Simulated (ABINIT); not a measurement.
# CsH: electron bands

CsH in the cubic space group Fm3̄m; a = 6.376 Å. The bands below were taken from an LDA calculation by ABINIT (a plane-wave cutoff of 844 eV). Dots are the computed points. Zero is the top of the valence band.

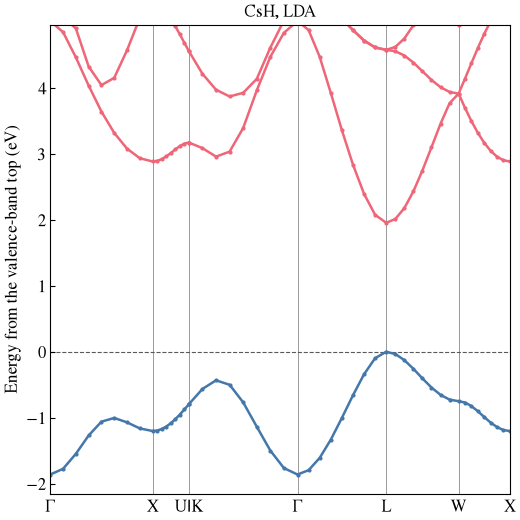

## Questions

1. Where on the path does the valence band peak?
2. Where is the bottom of the conduction band?
3. Is the gap on this path direct, and how large is it?

## Answers

1. At L.
2. At L.
3. Direct, 1.96 eV.

LDA as a rule gives too small a gap, so the measured one is probably larger. The run leaves out spin–orbit coupling, which splits some of these bands by up to a few tenths of an eV.

Wall times in the study that this comes from, which may hold more runs than are used here (ABINIT, LDA, CsH, 2 atoms, cutoff 31 Ha), all on 4 MPI ranks of Arm Neoverse V1, shared host:

| run | k-mesh | wall time |
| --- | --- | --- |
| SCF | 6×6×6 | 7.9 s |
| bands | – | 16 s |

Each time is that of one step. Some steps read the files of earlier runs, which need not all be listed here.
